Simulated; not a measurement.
Geometry relaxation of AgAuTe₄ (part 1 of 3)

The run: geometry relaxation of AgAuTe₄ (P2/c, 12 atoms in the cell). Method and program: DFT PBEsol, scalar-relativistic, plane waves, PAW, no spin polarisation.

The structure derives from an entry of the Crystallography Open Database.

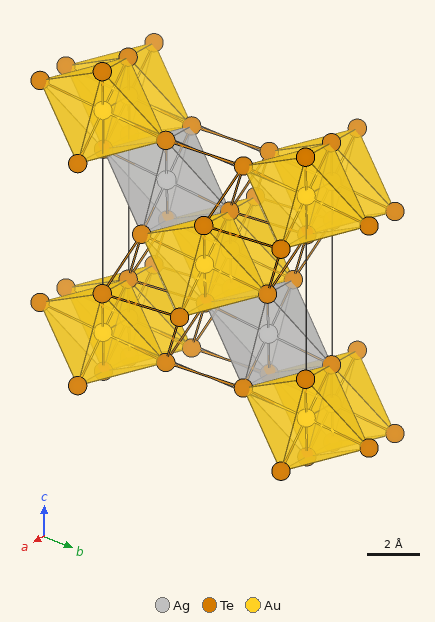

Figure 1. The input geometry (polyhedral view of the reduced cell, seen slightly off an axis; polyhedra are completed across the faces of the cell). An atom can appear more than once, as a periodic image.

## Input
```yaml
crystal:
  lattice:
    - [8.6913365996, 0.0, 0.0100417808]
    - [0.0, 4.0884642027, 0.0]
    - [-5.6361457911, 0.0, 8.1180081708]
  atoms:
    - { symbol: Ag, position: [0.5, 0.4996962057, 0.25] }
    - { symbol: Ag, position: [0.5, 0.5003037943, 0.75] }
    - { symbol: Te, position: [0.6749863858, 0.0017675084, 0.6907639106] }
    - { symbol: Te, position: [0.3250136142, 0.0017675084, 0.8092360894] }
    - { symbol: Te, position: [0.3250136142, 0.9982324916, 0.3092360894] }
    - { symbol: Te, position: [0.6749863858, 0.9982324916, 0.1907639106] }
    - { symbol: Te, position: [0.169917601, 0.4961664733, 0.9399184376] }
    - { symbol: Te, position: [0.830082399, 0.4961664733, 0.5600815624] }
    - { symbol: Te, position: [0.830082399, 0.5038335267, 0.0600815624] }
    - { symbol: Te, position: [0.169917601, 0.5038335267, 0.4399184376] }
    - { symbol: Au, position: [0.0, 0.0, 0.0] }
    - { symbol: Au, position: [0.0, 0.0, 0.5] }
basis:
  ecutwfc: 420
kpoints:
  mp_grid: { grid: [6, 10, 6] }
hamiltonian:
  xc: pbesol
scf:
  occupations: { method: fermi_dirac, width: 0.1 }
output:
  forces: true
  stress: true
  eigenvalues: true
  write_density: true
  write_potential: true
  elf: true
  volumetric_format: npy
relax:
  adjacent_minimum: "off"
  f_tol: 0.002
  max_steps: 60
  cell: { stress_tol: 0.02, p_target: 5.0 }
```

Hardware: 8 threads of Intel Xeon @ 2.50GHz (Skylake/Cascade Lake), 64 GiB of memory available, shared host.

Command:
```bash
dft run input.yaml --threads 8 --pin off --max-ram 22528MiB --backend cpu --events-out ev --progress --plain --runs-dir out
```

## Log
```
Engine: dft, x86_64-unknown-linux-gnu
Pseudopotentials: kind: paw
Pseudopotential: Ag, paw, valence charge 19, recommended cutoff 420 eV (normal), Ag.paw
Pseudopotential: Te, paw, valence charge 16, recommended cutoff 420 eV (normal), Te.paw
Pseudopotential: Au, paw, valence charge 19, recommended cutoff 420 eV (normal), Au.paw
Functional definition: PBEsol
  exchange = pbesol_x
  correlation = pbesol_c
Crystal: 12 atoms, lattice volume = 288.698 Å³
Basis set: ecut = 420 eV, 5631 PW (Γ), exchange–correlation on 120×60×144 points (8 copies of the dense FFT grid, shifted against one another)
Bands: 123, of which v1, the nominal top of the filled ones, is band 102 counted from 1 (101 counted from 0)
Symmetry: 4 space group operations
Space group: P2/c (ITA 13), of the structure as read, at distance tolerance 6.6e-5 Å
k-points: 120 of 360
Non-local potential: Ag, projectors of the file, l = 0: 3, l = 1: 2, l = 2: 2, l = 3: 1
Non-local potential: Te, projectors of the file, l = 0: 2, l = 1: 2, l = 2: 2, l = 3: 2
Non-local potential: Au, projectors of the file, l = 0: 3, l = 1: 2, l = 2: 2, l = 3: 1
PAW form: soft (Blöchl's): semilocal exchange-correlation on the pseudo side does not see the compensation charge
PAW frozen core: Ag, regenerated for the run's functional, and the local potential with it (the file was generated under x = pbe(κ = 0.804, μ = 0.2195149727645171), c = pbe(β = 0.06672455060314922))
PAW frozen core: Te, regenerated for the run's functional, and the local potential with it (the file was generated under x = pbe(κ = 0.804, μ = 0.2195149727645171), c = pbe(β = 0.06672455060314922))
PAW frozen core: Au, regenerated for the run's functional, and the local potential with it (the file was generated under x = pbe(κ = 0.804, μ = 0.2195149727645171), c = pbe(β = 0.06672455060314922))
PAW one-centre angular grid: Ag, 590 points (default); XC on 64 Gauss nodes
PAW one-centre angular grid: Te, 590 points (default); XC on 64 Gauss nodes
PAW one-centre angular grid: Au, 590 points (default); XC on 64 Gauss nodes
Initial density: superposition of atomic densities (neutral atoms: chi_scale 0, normalization atom), corrected by the library's trained network
Initial wavefunctions: pseudopotential atomic-orbital guess
Functional: x = pbesol(κ = 0.804, μ = 0.12345679012345678), c = pbesol(β = 0.046)
SCF iter   1: F=—  HF=-96271.351816 eV  |F-HF|=—  |Δ(HF+E_count)|=         —  Δρ=4.43e-3  dr2=5.14e-2  ethr=1.77e-3  ⟨swp⟩=6.1  Hψ=55027  notcnv=0  defer=537
preconditioner: auto → Kerker (q_TF=auto, 2.575 Å⁻¹)  [metal: Δε(μ)=0.013 eV  Ē_g=9.665 eV  σ=0.100 eV  W_gap=0.03  n_scr=82 (ndim 8)  ℏωp=21.0 eV  f_vac=0.007  D(μ)=4.93/eV (n_scr^D=26)]
SCF iter   2: F=—  HF=-96271.337029 eV  |F-HF|=—  |Δ(HF+E_count)|=   1.48e-2  Δρ=1.65e-3  dr2=8.65e-3  ethr=2.52e-5  ⟨swp⟩=2.0  Hψ=28060  notcnv=0  defer=649
SCF iter   3: F=—  HF=-96271.335728 eV  |F-HF|=—  |Δ(HF+E_count)|=   1.30e-3  Δρ=7.34e-4  dr2=2.36e-3  ethr=4.24e-6  ⟨swp⟩=2.9  Hψ=24235  notcnv=0  defer=649
SCF iter   4: F=—  HF=-96271.335481 eV  |F-HF|=—  |Δ(HF+E_count)|=   2.47e-4  Δρ=2.56e-4  dr2=3.48e-4  ethr=1.16e-6  ⟨swp⟩=2.0  Hψ=18362  notcnv=0  defer=649
SCF iter   5: F=—  HF=-96271.335447 eV  |F-HF|=—  |Δ(HF+E_count)|=   3.41e-5  Δρ=8.64e-5  dr2=2.07e-5  ethr=1.70e-7  ⟨swp⟩=2.0  Hψ=19230  notcnv=0  defer=649
SCF iter   6: F=—  HF=-96271.335584 eV  |F-HF|=—  |Δ(HF+E_count)|=   1.37e-4  Δρ=2.97e-5  dr2=3.75e-6  ethr=1.02e-8  ⟨swp⟩=2.0  Hψ=19471  notcnv=0  defer=649
SCF iter   7: F=—  HF=-96271.335584 eV  |F-HF|=—  |Δ(HF+E_count)|=   1.08e-7  Δρ=9.37e-6  dr2=3.64e-7  ethr=1.84e-9  ⟨swp⟩=2.1  Hψ=18740  notcnv=0  defer=649
SCF iter   8: F=-96271.335584 eV  HF=-96271.335584 eV  |F-HF|=2.41e-8  |Δ(HF+E_count)|=   7.06e-8  Δρ=3.29e-6  dr2=4.61e-8  ethr=4.90e-11  ⟨swp⟩=16.3  Hψ=112518  notcnv=0
SCF 1 converged in 8 iterations: F = -96271.335584 eV  dr2 = 4.61e-8
  greatest PAW one-centre occupation: 1.001 electrons in one spin orbital (limit 2), on the Ag atom at site 1 (counted from 0), in its partial waves of l = 0
relax step   1: F+E_penalty+E_count = -96271.33558418 eV  Δ(F+E_penalty+E_count) = +0.000e0 eV  max|allowed force component| = 4.774e-2 eV/Å  Δτ_max = 0.0000 Å  P = +5.044 GPa  Ω = 288.698 Å³  (8 SCF iters, dr2 threshold 1.00e-7 eV, accepted)
Crystal: 12 atoms, lattice volume = 288.657 Å³
Basis set: ecut = 420 eV, 5619 PW (Γ), exchange–correlation on 120×60×144 points (8 copies of the dense FFT grid, shifted against one another)
Initial density: handed on by an earlier stage of this run
Initial wavefunctions: those handed on with the density
iter 1 solved again at ethr=6.45e-7 eV; its pass at ethr=3.10e-3 eV (dr2=1.31e-3 eV) is discarded
SCF iter   1: F=—  HF=-96271.340183 eV  |F-HF|=—  |Δ(HF+E_count)|=         —  Δρ=8.24e-4  dr2=1.49e-3  ethr=6.45e-7  ⟨swp⟩=2.4  Hψ=74805  notcnv=0  defer=1
preconditioner: auto → Kerker (q_TF=auto, 2.575 Å⁻¹)  [metal: Δε(μ)=0.007 eV  Ē_g=9.681 eV  σ=0.100 eV  W_gap=0.02  n_scr=82 (ndim 8)  ℏωp=21.0 eV  f_vac=0.003  D(μ)=5.07/eV (n_scr^D=32)]
SCF iter   2: F=—  HF=-96271.340039 eV  |F-HF|=—  |Δ(HF+E_count)|=   1.44e-4  Δρ=4.80e-4  dr2=5.00e-4  ethr=6.45e-7  ⟨swp⟩=1.0  Hψ=14803  notcnv=0
SCF iter   3: F=—  HF=-96271.339998 eV  |F-HF|=—  |Δ(HF+E_count)|=   4.13e-5  Δρ=9.66e-5  dr2=3.82e-5  ethr=2.45e-7  ⟨swp⟩=2.0  Hψ=16948  notcnv=0
SCF iter   4: F=—  HF=-96271.340104 eV  |F-HF|=—  |Δ(HF+E_count)|=   1.07e-4  Δρ=3.20e-5  dr2=5.93e-6  ethr=1.87e-8  ⟨swp⟩=2.0  Hψ=19943  notcnv=0
SCF iter   5: F=—  HF=-96271.340104 eV  |F-HF|=—  |Δ(HF+E_count)|=   1.45e-7  Δρ=2.07e-5  dr2=1.58e-6  ethr=2.90e-9  ⟨swp⟩=2.0  Hψ=25829  notcnv=0
SCF iter   6: F=-96271.340104 eV  HF=-96271.340104 eV  |F-HF|=1.39e-7  |Δ(HF+E_count)|=   2.36e-7  Δρ=7.39e-6  dr2=2.67e-7  ethr=1.83e-10  ⟨swp⟩=9.7  Hψ=109961  notcnv=0
SCF 2 converged in 6 iterations: F = -96271.340104 eV  dr2 = 2.67e-7
relax step   2: F+E_penalty+E_count = -96271.34010389 eV  Δ(F+E_penalty+E_count) = -4.520e-3 eV  max|allowed force component| = 5.469e-2 eV/Å  Δτ_max = 0.0202 Å  P = +4.932 GPa  Ω = 288.657 Å³  energy of the carried Pulay correction = +1.064e-5 eV  (6 SCF iters, dr2 threshold 3.73e-7 eV, accepted)
Crystal: 12 atoms, lattice volume = 288.621 Å³
iter 1 solved again at ethr=4.18e-7 eV; its pass at ethr=3.10e-3 eV (dr2=8.53e-4 eV) is discarded
SCF iter   1: F=—  HF=-96271.340929 eV  |F-HF|=—  |Δ(HF+E_count)|=         —  Δρ=4.62e-4  dr2=7.91e-4  ethr=4.18e-7  ⟨swp⟩=3.0  Hψ=68041  notcnv=0
preconditioner: auto → Kerker (q_TF=auto, 2.575 Å⁻¹)  [metal: Δε(μ)=0.003 eV  Ē_g=9.688 eV  σ=0.100 eV  W_gap=0.01  n_scr=82 (ndim 8)  ℏωp=21.0 eV  f_vac=0.003  D(μ)=5.05/eV (n_scr^D=32)]
SCF iter   2: F=—  HF=-96271.340816 eV  |F-HF|=—  |Δ(HF+E_count)|=   1.12e-4  Δρ=2.16e-4  dr2=1.61e-4  ethr=3.88e-7  ⟨swp⟩=2.0  Hψ=15735  notcnv=0
SCF iter   3: F=—  HF=-96271.340916 eV  |F-HF|=—  |Δ(HF+E_count)|=   9.99e-5  Δρ=7.36e-5  dr2=2.62e-5  ethr=7.89e-8  ⟨swp⟩=1.7  Hψ=15537  notcnv=0
SCF iter   4: F=—  HF=-96271.340913 eV  |F-HF|=—  |Δ(HF+E_count)|=   3.19e-6  Δρ=2.25e-5  dr2=3.34e-6  ethr=1.28e-8  ⟨swp⟩=2.0  Hψ=21629  notcnv=0
SCF iter   5: F=—  HF=-96271.340913 eV  |F-HF|=—  |Δ(HF+E_count)|=   4.14e-7  Δρ=1.31e-5  dr2=6.42e-7  ethr=1.64e-9  ⟨swp⟩=2.0  Hψ=25789  notcnv=0
SCF iter   6: F=-96271.340913 eV  HF=-96271.340913 eV  |F-HF|=5.65e-8  |Δ(HF+E_count)|=   1.18e-7  Δρ=3.51e-6  dr2=8.49e-8  ethr=9.16e-11  ⟨swp⟩=11.9  Hψ=101862  notcnv=0
SCF 3 converged in 6 iterations: F = -96271.340913 eV  dr2 = 8.49e-8
relax step   3: F+E_penalty+E_count = -96271.34091263 eV  Δ(F+E_penalty+E_count) = -8.087e-4 eV  max|allowed force component| = 3.202e-2 eV/Å  Δτ_max = 0.0104 Å  P = +5.040 GPa  Ω = 288.621 Å³  energy of the carried Pulay correction = +2.012e-5 eV  (6 SCF iters, dr2 threshold 1.87e-7 eV, accepted)
Crystal: 12 atoms, lattice volume = 288.645 Å³
iter 1 solved again at ethr=5.92e-8 eV; its pass at ethr=3.10e-3 eV (dr2=1.21e-4 eV) is discarded
SCF iter   1: F=—  HF=-96271.342248 eV  |F-HF|=—  |Δ(HF+E_count)|=         —  Δρ=1.44e-4  dr2=6.97e-5  ethr=5.92e-8  ⟨swp⟩=3.0  Hψ=62478  notcnv=0
preconditioner: auto → Kerker (q_TF=auto, 2.575 Å⁻¹)  [metal: Δε(μ)=0.003 eV  Ē_g=9.687 eV  σ=0.100 eV  W_gap=0.01  n_scr=82 (ndim 8)  ℏωp=21.0 eV  f_vac=0.003  D(μ)=5.06/eV (n_scr^D=32)]
SCF iter   2: F=—  HF=-96271.342257 eV  |F-HF|=—  |Δ(HF+E_count)|=   9.27e-6  Δρ=6.82e-5  dr2=1.20e-5  ethr=3.41e-8  ⟨swp⟩=2.0  Hψ=16168  notcnv=0
SCF iter   3: F=—  HF=-96271.342369 eV  |F-HF|=—  |Δ(HF+E_count)|=   1.11e-4  Δρ=2.37e-5  dr2=1.58e-6  ethr=5.87e-9  ⟨swp⟩=1.9  Hψ=15629  notcnv=0
SCF iter   4: F=—  HF=-96271.342368 eV  |F-HF|=—  |Δ(HF+E_count)|=   1.21e-7  Δρ=6.20e-6  dr2=1.66e-7  ethr=7.73e-10  ⟨swp⟩=2.0  Hψ=27034  notcnv=0
SCF iter   5: F=-96271.342368 eV  HF=-96271.342368 eV  |F-HF|=1.18e-8  |Δ(HF+E_count)|=   1.85e-8  Δρ=3.00e-6  dr2=3.22e-8  ethr=3.14e-11  ⟨swp⟩=12.6  Hψ=102833  notcnv=0
SCF 4 converged in 5 iterations: F = -96271.342368 eV  dr2 = 3.22e-8
relax step   4: F+E_penalty+E_count = -96271.34236841 eV  Δ(F+E_penalty+E_count) = -1.456e-3 eV  max|allowed force component| = 1.023e-2 eV/Å  Δτ_max = 0.0022 Å  P = +4.995 GPa  Ω = 288.645 Å³  energy of the carried Pulay correction = +1.374e-5 eV  (5 SCF iters, dr2 threshold 6.41e-8 eV, accepted)
Crystal: 12 atoms, lattice volume = 288.569 Å³
iter 1 solved again at ethr=2.40e-8 eV; its pass at ethr=3.10e-3 eV (dr2=4.90e-5 eV) is discarded
SCF iter   1: F=—  HF=-96271.340134 eV  |F-HF|=—  |Δ(HF+E_count)|=         —  Δρ=1.51e-4  dr2=4.14e-5  ethr=2.40e-8  ⟨swp⟩=3.0  Hψ=62444  notcnv=0
preconditioner: auto → Kerker (q_TF=auto, 2.575 Å⁻¹)  [metal: Δε(μ)=0.006 eV  Ē_g=9.685 eV  σ=0.100 eV  W_gap=0.01  n_scr=82 (ndim 8)  ℏωp=21.0 eV  f_vac=0.003  D(μ)=5.09/eV (n_scr^D=32)]
SCF iter   2: F=—  HF=-96271.340138 eV  |F-HF|=—  |Δ(HF+E_count)|=   4.34e-6  Δρ=8.88e-5  dr2=1.64e-5  ethr=2.03e-8  ⟨swp⟩=1.0  Hψ=14760  notcnv=0
SCF iter   3: F=—  HF=-96271.340270 eV  |F-HF|=—  |Δ(HF+E_count)|=   1.31e-4  Δρ=1.13e-5  dr2=6.36e-7  ethr=8.03e-9  ⟨swp⟩=1.8  Hψ=15141  notcnv=0
SCF iter   4: F=—  HF=-96271.340269 eV  |F-HF|=—  |Δ(HF+E_count)|=   6.62e-8  Δρ=5.59e-6  dr2=1.99e-7  ethr=3.12e-10  ⟨swp⟩=2.0  Hψ=25837  notcnv=0
SCF iter   5: F=—  HF=-96271.340269 eV  |F-HF|=—  |Δ(HF+E_count)|=   2.69e-8  Δρ=2.11e-6  dr2=3.07e-8  ethr=9.74e-11  ⟨swp⟩=2.0  Hψ=25691  notcnv=0
SCF iter   6: F=—  HF=-96271.340269 eV  |F-HF|=—  |Δ(HF+E_count)|=   4.02e-9  Δρ=9.46e-7  dr2=8.08e-9  ethr=3.21e-12  ⟨swp⟩=11.0  Hψ=89675  notcnv=0
SCF iter   7: F=-96271.340269 eV  HF=-96271.340269 eV  |F-HF|=3.49e-10  |Δ(HF+E_count)|=   1.11e-9  Δρ=3.26e-7  dr2=6.45e-10  ethr=3.21e-12  ⟨swp⟩=7.1  Hψ=74267  notcnv=0
SCF 5 converged in 7 iterations: F = -96271.340269 eV  dr2 = 6.45e-10
relax step   5: F+E_penalty+E_count = -96271.34026946 eV  Δ(F+E_penalty+E_count) = +2.099e-3 eV  max|allowed force component| = 6.492e-3 eV/Å  Δτ_max = 0.0034 Å  P = +5.004 GPa  Ω = 288.569 Å³  energy of the carried Pulay correction = +3.333e-5 eV  (7 SCF iters, dr2 threshold 6.54e-9 eV, accepted)
Crystal: 12 atoms, lattice volume = 288.594 Å³
iter 1 solved again at ethr=2.86e-8 eV; its pass at ethr=3.10e-3 eV (dr2=5.84e-5 eV) is discarded
SCF iter   1: F=—  HF=-96271.341054 eV  |F-HF|=—  |Δ(HF+E_count)|=         —  Δρ=1.85e-4  dr2=5.82e-5  ethr=2.86e-8  ⟨swp⟩=3.0  Hψ=66015  notcnv=0
preconditioner: auto → Kerker (q_TF=auto, 2.575 Å⁻¹)  [metal: Δε(μ)=0.004 eV  Ē_g=9.684 eV  σ=0.100 eV  W_gap=0.01  n_scr=82 (ndim 8)  ℏωp=21.0 eV  f_vac=0.003  D(μ)=5.12/eV (n_scr^D=32)]
SCF iter   2: F=—  HF=-96271.341057 eV  |F-HF|=—  |Δ(HF+E_count)|=   3.61e-6  Δρ=1.08e-4  dr2=2.12e-5  ethr=2.85e-8  ⟨swp⟩=1.0  Hψ=14760  notcnv=0
SCF iter   3: F=—  HF=-96271.341058 eV  |F-HF|=—  |Δ(HF+E_count)|=   4.79e-7  Δρ=1.93e-5  dr2=1.13e-6  ethr=1.04e-8  ⟨swp⟩=2.1  Hψ=20905  notcnv=0
SCF iter   4: F=—  HF=-96271.341149 eV  |F-HF|=—  |Δ(HF+E_count)|=   9.12e-5  Δρ=7.01e-6  dr2=2.22e-7  ethr=5.55e-10  ⟨swp⟩=2.0  Hψ=25767  notcnv=0
SCF iter   5: F=—  HF=-96271.341149 eV  |F-HF|=—  |Δ(HF+E_count)|=   2.73e-8  Δρ=2.16e-6  dr2=3.23e-8  ethr=1.09e-10  ⟨swp⟩=2.0  Hψ=19503  notcnv=0
SCF iter   6: F=—  HF=-96271.341149 eV  |F-HF|=—  |Δ(HF+E_count)|=   4.45e-9  Δρ=8.69e-7  dr2=6.95e-9  ethr=1.59e-11  ⟨swp⟩=2.0  Hψ=18516  notcnv=0
SCF iter   7: F=-96271.341149 eV  HF=-96271.341149 eV  |F-HF|=9.90e-10  |Δ(HF+E_count)|=  8.59e-10  Δρ=4.01e-7  dr2=1.27e-9  ethr=1.29e-12  ⟨swp⟩=9.2  Hψ=84567  notcnv=0
SCF 6 converged in 7 iterations: F = -96271.341149 eV  dr2 = 1.27e-9
relax step   6: F+E_penalty+E_count = -96271.34114892 eV  Δ(F+E_penalty+E_count) = -8.795e-4 eV  max|allowed force component| = 3.239e-3 eV/Å  Δτ_max = 0.0042 Å  P = +4.988 GPa  Ω = 288.594 Å³  energy of the carried Pulay correction = +2.698e-5 eV  (7 SCF iters, dr2 threshold 2.63e-9 eV, accepted)
Crystal: 12 atoms, lattice volume = 288.526 Å³
iter 1 solved again at ethr=7.91e-9 eV; its pass at ethr=3.10e-3 eV (dr2=1.61e-5 eV) is discarded
```

Timing: the PBEsol cell relaxation behind this (12 atoms in its input) took 5.8 min of wall time on 8 threads of Intel Xeon Platinum 8259CL (Skylake/Cascade Lake). The machine was shared with other jobs. The program was a development build.
